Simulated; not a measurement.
**Si: a jump of Fe**

How high is the barrier in Si when interstitial Fe hops to an equivalent place? Supercell of 16 sites with charge +1; relaxed ends, then a climbing-image band.

Program: an electronic-structure code. Level of theory: DFT LDA, scalar-relativistic, plane waves, PAW. These are calculated values, not measurements.

## (1) The system as given

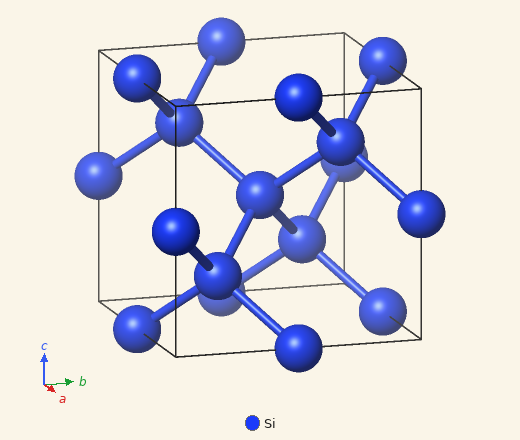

Start, viewed slightly off an axis; silicon blue. The cell drawn here is the conventional one.

Coordinates:

```xyz
2
Lattice="0.0000 2.7219 2.7219 2.7219 0.0000 2.7219 2.7219 2.7219 0.0000" Properties=species:S:1:pos:R:3 pbc="T T T"
Si    4.0828    4.0828    4.0828
Si    2.7219    2.7219    2.7219
```

The structure comes from the Materials Project (structure only).

## (2) A first look at the start

The input, input.yaml:

```yaml
crystal:
  lattice:
    - [0.0, 2.72185119, 2.72185119]
    - [2.72185119, 0.0, 2.72185119]
    - [2.72185119, 2.72185119, 0.0]
  atoms:
    - { symbol: Si, position: [0.75, 0.75, 0.75] }
    - { symbol: Si, position: [0.5, 0.5, 0.5] }
basis:
  ecutwfc: 420
kpoints:
  mp_grid: { grid: [6, 6, 6] }
hamiltonian:
  xc: lda
scf:
  occupations: { method: gaussian, width: 0.1 }
output:
  forces: true
  stress: true
  eigenvalues: true
```

Launch:

```bash
$ dft run input.yaml --threads 4 --pin off --max-ram 10240MiB --backend cpu --events-out ev --progress --plain --runs-dir out
```

Output (excerpt; [...] marks lines left out):

```text
[...]
SCF converged after 6 iterations
Free energy (F): -1217.264650 eV
[...]
E sigma→0 (E₀):  -1217.264650 eV
Entropy (-TS):   -0.000000 eV (-0.000 meV/atom)
Fermi energy:    6.284612 eV
[...]
--- Forces (eV/Å), atoms counted from 1 ---
  atom   1  Si    -0.00000000    -0.00000000    -0.00000000
  atom   2  Si    -0.00000000    -0.00000000     0.00000000
[...]
--- Stress (GPa, compression-positive) ---
       -2.059014      -0.000000       0.000000
        0.000000      -2.059014       0.000000
        0.000000      -0.000000      -2.059014
  P = ⅓ Tr σ = -2.0590 GPa (-20.590 kbar)
--- Band table (eV; the first three rows and the last of 16) ---
  k-point 0: bands = ["-5.9335", "5.9849", "5.9849", "5.9849", "8.5038", "8.5038", "8.5038", "9.0834"]
[...]
```

Wall time 0.39 s (4 threads of Arm Neoverse N1, shared host); peak memory 0.25 GiB.

Read-out: pressure -2.1 GPa, largest force 0.00 eV/Å, gap on this mesh 0.61 eV. The gap decides the next run's mesh: 8×8×8 points and a smearing of 0.02 eV.

## (3) Relaxing cell and atoms

input.yaml, as its differences from that of step 2:

```diff
@@ -11,3 +11,3 @@
 kpoints:
-  mp_grid: { grid: [6, 6, 6] }
+  mp_grid: { grid: [8, 8, 8] }
 hamiltonian:
@@ -15,3 +15,3 @@
 scf:
-  occupations: { method: gaussian, width: 0.1 }
+  occupations: { method: gaussian, width: 0.02 }
 output:
@@ -20 +20,6 @@
   eigenvalues: true
+relax:
+  adjacent_minimum: "off"
+  f_tol: 0.005
+  max_steps: 80
+  cell: { stress_tol: 0.05 }
```

Launch:

```bash
$ dft run input.yaml --threads 4 --pin off --max-ram 10240MiB --backend cpu --events-out ev --progress --plain --runs-dir out
```

Output:

```text
Warning: RAYON_NUM_THREADS=4 ignored (pool sized by the plan → 4); use --threads N
Engine: dft, aarch64-unknown-linux-gnu
Pseudopotentials: kind: paw
Pseudopotential: Si, paw, valence charge 4, recommended cutoff 420 eV (normal), Si.paw
Functional definition: SPW92
  exchange = slater_x
  correlation = pw_c
Crystal: 2 atoms, lattice volume = 40.330 Å³
Basis set: ecut = 420 eV, 749 PW (Γ)
Bands: 8, of which v1, the nominal top of the filled ones, is band 4 counted from 1 (3 counted from 0)
Symmetry: 48 space group operations
Space group: Fd-3m (ITA 227), of the structure as read, at distance tolerance 3.4e-5 Å
k-points: 29 of 512
Non-local potential: Si, projectors of the file, l = 0: 2, l = 1: 2, l = 2: 2
PAW form: soft (Blöchl's): semilocal exchange-correlation on the pseudo side does not see the compensation charge
PAW frozen core: Si, regenerated for the run's functional, and the local potential with it (the file was generated under x = pbe(κ = 0.804, μ = 0.2195149727645171), c = pbe(β = 0.06672455060314922))
PAW one-centre angular grid: Si, 110 points (default); XC on 64 Gauss nodes
Initial density: superposition of atomic densities (neutral atoms: chi_scale 0, normalization atom), corrected by the library's trained network
Initial wavefunctions: pseudopotential atomic-orbital guess
Functional: x = slater, c = lda
SCF iter   1: F=—  HF=-1217.286885 eV  |F-HF|=—  |Δ(HF+E_count)|=         —  Δρ=4.26e-3  dr2=4.35e-3  ethr=1.77e-3  ⟨swp⟩=6.2  Hψ=2110  notcnv=0
preconditioner: auto → none  [insulator: Δε(μ)=0.531 eV  Ē_g=9.377 eV  σ=0.020 eV  W_gap=1.00  n_scr=8 (ndim 8)  ℏωp=16.5 eV  f_vac=0.000  D(μ)=0.00/eV (n_scr^D=0)  ε∞_Penn≈4.1]
SCF iter   2: F=—  HF=-1217.286362 eV  |F-HF|=—  |Δ(HF+E_count)|=   5.23e-4  Δρ=1.97e-3  dr2=9.21e-4  ethr=5.44e-5  ⟨swp⟩=2.1  Hψ=541  notcnv=0
SCF iter   3: F=—  HF=-1217.286196 eV  |F-HF|=—  |Δ(HF+E_count)|=   1.66e-4  Δρ=8.31e-5  dr2=2.71e-6  ethr=1.15e-5  ⟨swp⟩=1.2  Hψ=244  notcnv=0
SCF iter   4: F=—  HF=-1217.286199 eV  |F-HF|=—  |Δ(HF+E_count)|=   3.19e-6  Δρ=2.88e-5  dr2=3.78e-7  ethr=3.39e-8  ⟨swp⟩=2.1  Hψ=348  notcnv=0
iter 5 did not close the SCF: its close was put off for the readings that it lacked (scf_convergence_deferred on its scf_iter line)
SCF iter   5: F=-1217.286199 eV  HF=-1217.286199 eV  |F-HF|=8.46e-9  |Δ(HF+E_count)|=   1.39e-7  Δρ=8.08e-6  dr2=1.96e-8  ethr=4.72e-9  ⟨swp⟩=2.0  Hψ=348  notcnv=0
SCF iter   6: F=-1217.286199 eV  HF=-1217.286199 eV  |F-HF|=7.05e-12  |Δ(HF+E_count)|=   5.95e-9  Δρ=2.17e-7  dr2=1.47e-11  ethr=2.45e-10  ⟨swp⟩=2.0  Hψ=817  notcnv=0
SCF 1 converged in 6 iterations: F = -1217.286199 eV  dr2 = 1.47e-11
relax step   1: F+E_penalty+E_count = -1217.28619870 eV  Δ(F+E_penalty+E_count) = +0.000e0 eV  max|allowed force component| = 4.163e-17 eV/Å  Δτ_max = 0.0000 Å  P = -2.114 GPa  Ω = 40.330 Å³  (6 SCF iters, dr2 threshold 1.00e-7 eV, accepted)
Crystal: 2 atoms, lattice volume = 39.630 Å³
Initial density: handed on by an earlier stage of this run
Initial wavefunctions: those handed on with the density
iter 1 solved again at ethr=8.53e-6 eV; its pass at ethr=3.10e-3 eV (dr2=6.83e-4 eV) is discarded
SCF iter   1: F=—  HF=-1217.292481 eV  |F-HF|=—  |Δ(HF+E_count)|=         —  Δρ=1.11e-3  dr2=7.08e-4  ethr=8.53e-6  ⟨swp⟩=2.2  Hψ=2178  notcnv=0
preconditioner: auto → none  [insulator: Δε(μ)=0.513 eV  Ē_g=9.465 eV  σ=0.020 eV  W_gap=1.00  n_scr=8 (ndim 8)  ℏωp=16.7 eV  f_vac=0.000  D(μ)=0.00/eV (n_scr^D=0)  ε∞_Penn≈4.1]
SCF iter   2: F=—  HF=-1217.292216 eV  |F-HF|=—  |Δ(HF+E_count)|=   2.65e-4  Δρ=3.94e-4  dr2=7.62e-5  ethr=8.53e-6  ⟨swp⟩=2.0  Hψ=330  notcnv=0
SCF iter   3: F=—  HF=-1217.292185 eV  |F-HF|=—  |Δ(HF+E_count)|=   3.02e-5  Δρ=4.92e-5  dr2=6.88e-7  ethr=9.53e-7  ⟨swp⟩=2.0  Hψ=348  notcnv=0
SCF iter   4: F=-1217.292185 eV  HF=-1217.292185 eV  |F-HF|=2.68e-10  |Δ(HF+E_count)|=   1.23e-7  Δρ=2.09e-6  dr2=1.53e-9  ethr=2.50e-9  ⟨swp⟩=5.3  Hψ=1250  notcnv=0
SCF 2 converged in 4 iterations: F = -1217.292185 eV  dr2 = 1.53e-9
relax step   2: F+E_penalty+E_count = -1217.29218534 eV  Δ(F+E_penalty+E_count) = -5.987e-3 eV  max|allowed force component| = 3.469e-17 eV/Å  Δτ_max = 0.0000 Å  P = -0.518 GPa  Ω = 39.630 Å³  energy of the carried Pulay correction = +1.885e-4 eV  (4 SCF iters, dr2 threshold 2.00e-7 eV, accepted)
Crystal: 2 atoms, lattice volume = 39.408 Å³
iter 1 solved again at ethr=9.08e-7 eV; its pass at ethr=3.10e-3 eV (dr2=7.26e-5 eV) is discarded
SCF iter   1: F=—  HF=-1217.292624 eV  |F-HF|=—  |Δ(HF+E_count)|=         —  Δρ=3.62e-4  dr2=7.50e-5  ethr=9.08e-7  ⟨swp⟩=1.9  Hψ=2100  notcnv=0
preconditioner: auto → none  [insulator: Δε(μ)=0.495 eV  Ē_g=9.489 eV  σ=0.020 eV  W_gap=1.00  n_scr=8 (ndim 8)  ℏωp=16.7 eV  f_vac=0.000  D(μ)=0.00/eV (n_scr^D=0)  ε∞_Penn≈4.1]
SCF iter   2: F=—  HF=-1217.292596 eV  |F-HF|=—  |Δ(HF+E_count)|=   2.81e-5  Δρ=1.28e-4  dr2=8.04e-6  ethr=9.08e-7  ⟨swp⟩=2.0  Hψ=328  notcnv=0
SCF iter   3: F=-1217.292593 eV  HF=-1217.292593 eV  |F-HF|=1.67e-8  |Δ(HF+E_count)|=   3.02e-6  Δρ=1.61e-5  dr2=7.31e-8  ethr=2.50e-9  ⟨swp⟩=3.7  Hψ=1240  notcnv=0
SCF 3 converged in 3 iterations: F = -1217.292593 eV  dr2 = 7.31e-8
relax step   3: F+E_penalty+E_count = -1217.29259261 eV  Δ(F+E_penalty+E_count) = -4.073e-4 eV  max|allowed force component| = 7.228e-17 eV/Å  Δτ_max = 0.0000 Å  P = +0.020 GPa  Ω = 39.408 Å³  energy of the carried Pulay correction = +2.490e-4 eV  (3 SCF iters, dr2 threshold 2.00e-7 eV, accepted)
Initial wavefunctions: pseudopotential atomic-orbital guess (no wavefunctions were taken with the density)
iter 1 solved again at ethr=1.06e-7 eV; its pass at ethr=3.10e-3 eV (dr2=8.46e-6 eV) is discarded
SCF iter   1: F=—  HF=-1217.292355 eV  |F-HF|=—  |Δ(HF+E_count)|=         —  Δρ=2.67e-5  dr2=9.16e-8  ethr=1.06e-7  ⟨swp⟩=3.0  Hψ=2826  notcnv=0
preconditioner: auto → none  [insulator: Δε(μ)=0.491 eV  Ē_g=9.487 eV  σ=0.020 eV  W_gap=1.00  n_scr=8 (ndim 8)  ℏωp=16.7 eV  f_vac=0.000  D(μ)=0.00/eV (n_scr^D=0)  ε∞_Penn≈4.1]
SCF iter   2: F=—  HF=-1217.292355 eV  |F-HF|=—  |Δ(HF+E_count)|=   5.54e-7  Δρ=1.32e-5  dr2=2.16e-8  ethr=1.14e-9  ⟨swp⟩=1.2  Hψ=238  notcnv=0
SCF iter   3: F=—  HF=-1217.292355 eV  |F-HF|=—  |Δ(HF+E_count)|=   1.36e-8  Δρ=3.87e-7  dr2=2.33e-11  ethr=2.69e-10  ⟨swp⟩=1.0  Hψ=234  notcnv=0
SCF iter   4: F=-1217.292355 eV  HF=-1217.292355 eV  |F-HF|=6.82e-13  |Δ(HF+E_count)|=  2.46e-11  Δρ=7.78e-8  dr2=7.35e-13  ethr=1.00e-12  ⟨swp⟩=6.3  Hψ=1023  notcnv=0
SCF 4 converged in 4 iterations: F = -1217.292355 eV  dr2 = 7.35e-13
relax step   4: F+E_penalty+E_count = -1217.29235526 eV  Δ(F+E_penalty+E_count) = +2.374e-4 eV  max|allowed force component| = 1.087e-16 eV/Å  Δτ_max = 0.0000 Å  P = +0.012 GPa  Ω = 39.408 Å³  stress off target by 1.16e-2 GPa  SCF on the basis re-selected at this cell (its energy is not comparable with the rows above)  (4 SCF iters)
basis re-selected at this cell: Δ(F+E_penalty+E_count) = +2.374e-4 eV, ΔP = -0.008 GPa vs the last step (what re-selecting the basis moved, of the pressure what is left beyond the Pulay correction that the steps carried, after the strain that the cell walked since its last selection, with what the two solves' SCF thresholds leave and, on support functions, any second-order correction that the steps lacked; it is no measure of the basis error at this ecutwfc). This SCF's stress stands 1.16e-2 GPa from its target on what of the cell is left free (relax.cell.stress_tol is 5.00e-2 GPa) and its largest allowed force component is 1.09e-16 eV/Å (relax.f_tol is 5.00e-3 eV/Å): within both
SCF converged after 4 iterations
Free energy (F): -1217.292355 eV
Harris-Foulkes:  -1217.292355 eV  (|F-HF|=6.82e-13)
Internal energy: -1217.292355 eV  (E = F + TS)
E sigma→0 (E₀):  -1217.292355 eV
Fermi energy:    6.465677 eV
--- Per-component energies (eV) ---
  E_band       = 8.809584
  E_kinetic    = 81.489061
  E_local      = -55.931839  (includes V_loc(G=0)·N_el)
  E_nonlocal   = 54.261932
  E_hartree    = 14.698963
  E_xc         = -109.860479
  E_vxc        = -94.576196  (∫ρ·V_xc dr)
  E_paw        = -972.370245  (= ΣΔE_a)
  E_vpaw       = -5.831314  (= ΣTr[D̂ρ^β])
  E_aug_tail   = 0.000011  (compensation charges beyond the density's cutoff)
  E_ewald      = -229.748422
  E_core_change = 0.168661  (= ΣΔE_core)
  E_smearing   = -0.000000  (= −TS)
  E_closure    = 0.000000  (closes the sum)
  Σ components = -1217.292355   (vs F -1217.292355, Δ=0.00e0)
--- Forces (eV/Å), atoms counted from 1 ---
  atom   1  Si     0.00000000     0.00000000     0.00000000
  atom   2  Si    -0.00000000    -0.00000000    -0.00000000
  max |Σ_I F_I| component: 3.70e-17 eV/Å
--- Stress (GPa, compression-positive) ---
        0.011641       0.000000       0.000000
        0.000000       0.011641       0.000000
       -0.000000      -0.000000       0.011641
  P = ⅓ Tr σ = 0.0116 GPa (0.116 kbar)
--- Band table (eV; the first three rows and the last of 29) ---
  k-point 0: bands = ["-5.8542", "6.2205", "6.2205", "6.2205", "8.7527", "8.7527", "8.7527", "9.5835"]
  k-point 1: bands = ["-5.6472", "4.6002", "5.9264", "5.9264", "8.6827", "9.1830", "9.1830", "10.9249"]
  k-point 2: bands = ["-5.0428", "2.2444", "5.4511", "5.4511", "8.1950", "9.6980", "9.6980", "13.1023"]
  k-point 28: bands = ["-1.4793", "-1.4793", "2.2757", "2.2757", "10.4031", "10.4031", "11.1977", "11.1977"]
--- Relaxed structure (3 steps of the walk, 3 accepted, 1 SCFs on fresh bases) ---
  F+E_penalty+E_count = -1217.29235526 eV   max|allowed force component| = 1.087e-16 eV/Å   (the final SCF, on the basis selected at the relaxed cell)
  cell:  # Å, volume = 39.4085 Å³
    - [3.073146257340153e-34, 2.700971142589445, 2.700971142589445]
    - [2.700971142589445, 5.09537203289559e-35, 2.700971142589445]
    - [2.700971142589445, 2.700971142589445, 1.5445346474714759e-34]
  atoms:
    - { symbol: Si, position: [0.7500000000000001, 0.7500000000000001, 0.7500000000000001] }
    - { symbol: Si, position: [0.5000000000000001, 0.5000000000000001, 0.5000000000000001] }
```

Wall time 1.6 s (4 threads of Arm Neoverse N1, shared host); peak memory 0.28 GiB.

Relaxation path:

```csv
step,E - E(step 1) (eV/cell),largest force component (eV/Å),pressure (GPa),volume (Å³)
1,0.0000,0.0000,-2.11,40.33
2,-0.0060,0.0000,-0.52,39.63
3,-0.0064,0.0000,0.02,39.41
4,-0.0062,0.0000,0.01,39.41
```

Step 1 is the start. Step 4 repeats the geometry before it on a plane-wave basis chosen anew for that cell, so its energy need not be comparable with the rows above.

Lengths and angles in the start's conventional setting:

|  | before | after | change |
| --- | --- | --- | --- |
| a (Å) | 5.444 | 5.402 | -0.8 % |
| b (Å) | 5.444 | 5.402 | -0.8 % |
| c (Å) | 5.444 | 5.402 | -0.8 % |
| volume (Å³/atom) | 20.16 | 19.70 | -2.3 % |
| shortest distance (Å) | 2.357 | 2.339 | -0.8 % |
| space group (0.01 Å) | Fd-3m | Fd-3m | same |

Forces and stress were held to the start's 48 operations: a distortion of lower symmetry was not tested.

## (4) Relaxation repeated

input.yaml, as its differences from that of step 3:

```diff
@@ -2,5 +2,5 @@
   lattice:
-    - [0.0, 2.72185119, 2.72185119]
-    - [2.72185119, 0.0, 2.72185119]
-    - [2.72185119, 2.72185119, 0.0]
+    - [0.0, 2.7009711426, 2.7009711426]
+    - [2.7009711426, 0.0, 2.7009711426]
+    - [2.7009711426, 2.7009711426, 0.0]
   atoms:
@@ -11,3 +11,3 @@
 kpoints:
-  mp_grid: { grid: [8, 8, 8] }
+  mp_grid: { grid: [12, 12, 12] }
 hamiltonian:
```

Launch:

```bash
$ dft run input.yaml --threads 4 --pin off --max-ram 10240MiB --backend cpu --events-out ev --progress --plain --runs-dir out
```

Output (excerpt; [...] marks lines left out):

```text
Warning: RAYON_NUM_THREADS=4 ignored (pool sized by the plan → 4); use --threads N
[...]
[... 3 set-up lines as earlier in the session ...]
[...]
Crystal: 2 atoms, lattice volume = 39.408 Å³
Basis set: ecut = 420 eV, 749 PW (Γ)
Bands: 8, of which v1, the nominal top of the filled ones, is band 4 counted from 1 (3 counted from 0)
[... 1 set-up line as earlier in the session ...]
[...]
--- Relaxed structure (1 steps of the walk, 1 accepted, 1 SCFs on fresh bases) ---
  F+E_penalty+E_count = -1217.29656280 eV   max|allowed force component| = 1.850e-17 eV/Å   (the final SCF, on the basis selected at the relaxed cell)
  cell:  # Å, volume = 39.4085 Å³
    - [0.0, 2.7009711426, 2.7009711426]
    - [2.7009711426, 0.0, 2.7009711426]
    - [2.7009711426, 2.7009711426, 0.0]
  atoms:
    - { symbol: Si, position: [0.75, 0.75, 0.75] }
    - { symbol: Si, position: [0.5, 0.5, 0.5] }
```

It took 1.8 s on 4 threads of Arm Neoverse N1, shared host; peak memory 0.3 GiB.

Relaxation path:

```
step  E - E(step 1) (eV/cell)  largest force component (eV/Å)  pressure (GPa)  volume (Å³)
   1                   0.0000                          0.0000            0.00        39.41
   2                   0.0000                          0.0000            0.00        39.41
```

Step 1 is the start. Step 2 repeats the geometry before it on a plane-wave basis chosen anew for that cell, so its energy need not be comparable with the rows above.

Lengths and angles in the start's conventional setting:

|  | before | after | change |
| --- | --- | --- | --- |
| a (Å) | 5.402 | 5.402 | 0.0 % |
| b (Å) | 5.402 | 5.402 | 0.0 % |
| c (Å) | 5.402 | 5.402 | 0.0 % |
| volume (Å³/atom) | 19.70 | 19.70 | 0.0 % |
| shortest distance (Å) | 2.339 | 2.339 | 0.0 % |
| space group (0.01 Å) | Fd-3m | Fd-3m | same |

Forces and stress were held to the start's 48 operations: a distortion of lower symmetry was not tested.

## (5) Variant: xc revpbe, lower_state_search full

input.yaml, as its differences from that of step 4:

```diff
@@ -13,13 +13,9 @@
 hamiltonian:
-  xc: lda
+  xc: revpbe
 scf:
   occupations: { method: gaussian, width: 0.02 }
+  lower_state_search: full
 output:
   forces: true
+  eigenvalues: true
   stress: true
-  eigenvalues: true
-relax:
-  adjacent_minimum: "off"
-  f_tol: 0.005
-  max_steps: 80
-  cell: { stress_tol: 0.05 }
```

Launch:

```bash
$ dft run input.yaml --threads 4 --pin off --max-ram 10240MiB --backend cpu --events-out ev --progress --plain --runs-dir out
```

Output (excerpt; [...] marks lines left out):

```text
Warning: RAYON_NUM_THREADS=4 ignored (pool sized by the plan → 4); use --threads N
the run goes by scf.lower_state_search full: where its kind and settings allow, a search for a lower-energy state can add stability tests and further SCF calculations, which can take many times as long as the SCF (see the manual's entry of the key); standard usually adds fewer, off none
[...]
[... 1 set-up line as earlier in the session ...]
[...]
--- Forces (eV/Å), atoms counted from 1 ---
  atom   1  Si    -0.00000000     0.00000000     0.00000000
  atom   2  Si    -0.00000000    -0.00000000    -0.00000000
[...]
--- Stress (GPa, compression-positive) ---
        4.854775       0.000000      -0.000000
        0.000000       4.854775      -0.000000
       -0.000000       0.000000       4.854775
  P = ⅓ Tr σ = 4.8548 GPa (48.548 kbar)
--- Band table (eV; the first three rows and the last of 72) ---
  k-point 0: bands = ["-5.6024", "6.4592", "6.4592", "6.4592", "9.0317", "9.0317", "9.0317", "10.1014"]
[...]
```

Wall time 34 s (4 threads of Arm Neoverse N1, shared host); peak memory 0.78 GiB.

```csv
run,ending,energy change,pressure (GPa),gap (eV),force (eV/Å),cycles,time
step 4,converged,-,0.0,0.44,0.00,-,1.8 s
variant,converged,not comparable,4.9,0.58,0.00,6,34 s
```

A change of functional puts the total energy on another scale; the pressure goes from 0.0 to 4.9 GPa and the gap on the mesh goes from 0.44 to 0.58 eV. The search for lower states changed too.

## (6) Relaxing the first end

The supercell's rows are 0 -2 2; 0 0 2; -2 0 2 in vectors of the relaxed cell. Atom 17 is the Fe that will move.

The input, input.yaml:

```yaml
crystal:
  lattice:
    - [0.0, 5.4019422852, -5.4019422852]
    - [5.4019422852, 5.4019422852, 0.0]
    - [5.4019422852, 0.0, -5.4019422852]
  atoms:
    - { symbol: Si, position: [0.125, 0.125, 0.125] }
    - { symbol: Si, position: [0.125, 0.625, 0.125] }
    - { symbol: Si, position: [0.625, 0.125, 0.125] }
    - { symbol: Si, position: [0.625, 0.625, 0.125] }
    - { symbol: Si, position: [0.125, 0.125, 0.625] }
    - { symbol: Si, position: [0.125, 0.625, 0.625] }
    - { symbol: Si, position: [0.625, 0.125, 0.625] }
    - { symbol: Si, position: [0.625, 0.625, 0.625] }
    - { symbol: Si, position: [0.25, 0.75, 0.25] }
    - { symbol: Si, position: [0.25, 0.25, 0.25] }
    - { symbol: Si, position: [0.75, 0.75, 0.25] }
    - { symbol: Si, position: [0.75, 0.25, 0.25] }
    - { symbol: Si, position: [0.25, 0.75, 0.75] }
    - { symbol: Si, position: [0.25, 0.25, 0.75] }
    - { symbol: Si, position: [0.75, 0.75, 0.75] }
    - { symbol: Si, position: [0.75, 0.25, 0.75] }
    - { symbol: Fe, position: [-0.016211082, 0.0093107881, 0.0157250322], spin: 4.0 }
total_charge: 1
basis:
  ecutwfc: 420
  xc_grid: 2
kpoints:
  mp_grid: { grid: [3, 3, 3], shift: [0.0, 0.0, 0.0] }
hamiltonian:
  xc: lda
scf:
  occupations: { method: gaussian, width: 0.02 }
output:
  forces: true
  stress: false
  eigenvalues: true
  populations: true
  write_density: true
  write_potential: true
  elf: true
  volumetric_format: npy
magnetization:
  spin_polarized: true
relax:
  adjacent_minimum: "off"
  f_tol: 0.02
  max_steps: 60
```

Launch:

```bash
$ dft run input.yaml --threads 4 --pin off --max-ram 10240MiB --backend cpu --events-out ev --progress --plain --runs-dir out
```

Output (excerpt; [...] marks lines left out):

```text
Warning: RAYON_NUM_THREADS=4 ignored (pool sized by the plan → 4); use --threads N
[...]
[... 2 set-up lines as earlier in the session ...]
Pseudopotential: Fe, paw, valence charge 16, recommended cutoff 420 eV (normal), Fe.paw
[... 1 set-up line as earlier in the session ...]
[...]
Crystal: 17 atoms, lattice volume = 315.268 Å³
[...]
spin=Collinear: Kerker preconditioning applied to the charge; magnetization (m = ρ↑ − ρ↓) channel mixes plain (no charge-response kernel on spin).
[...]
SCF iter   3: F=—  HF=-14163.947418 eV  |F-HF|=—  |Δ(HF+E_count)|=   1.33e-3  Δρ=1.53e-4 (↑1.53e-4 ↓1.03e-4)  dr2=1.24e-4  dr2_m=2.51e-5  M=2.887 μB ∫|m|=3.074 μB  β_m=0.75  ethr=3.93e-6  ⟨swp⟩=2.0  Hψ=2864  notcnv=0  defer=380
```

[end of part 1 of 3]
